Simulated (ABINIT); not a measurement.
# Electron bands of KCl

KCl (space group Pm3̄m, No. 221); a = 3.839 Å. The plot shows bands taken from an LDA calculation by ABINIT (a plane-wave cutoff of 871 eV). Dots are the computed points. Zero is the top of the valence band.

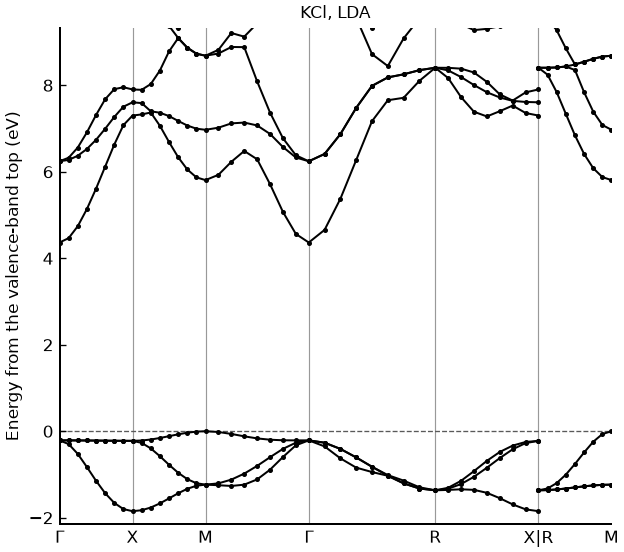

On the lines shown, the highest filled state is at M, the lowest empty one at Γ. That makes an indirect gap of 4.36 eV. Vertical transitions start at 4.58 eV, at Γ. The uppermost set of filled bands, three in number, spans 1.8 eV on these lines. Gaps from LDA tend to fall short of measured ones, often by a third or more. KCl normally takes another structure (Fm3̄m).

| point | highest filled (eV) | lowest empty (eV) | difference (eV) |
| --- | --- | --- | --- |
| Γ | −0.21 | 4.36 | 4.58 |
| X | −0.22 | 7.30 | 7.52 |
| M | 0.00 | 5.81 | 5.81 |
| R | −1.37 | 8.41 | 9.77 |

Measured cost of this study's runs, whether or not they are used above (ABINIT, LDA, KCl, 2 atoms, cutoff 32 Ha), all on 4 MPI ranks of Arm Neoverse V1, shared host:

| run | k-mesh | wall time |
| --- | --- | --- |
| SCF | 6×6×6 | 8.5 s |
| bands | – | 14 s |

Each time is that of one step. Some steps read the files of earlier runs, which need not all be listed here.
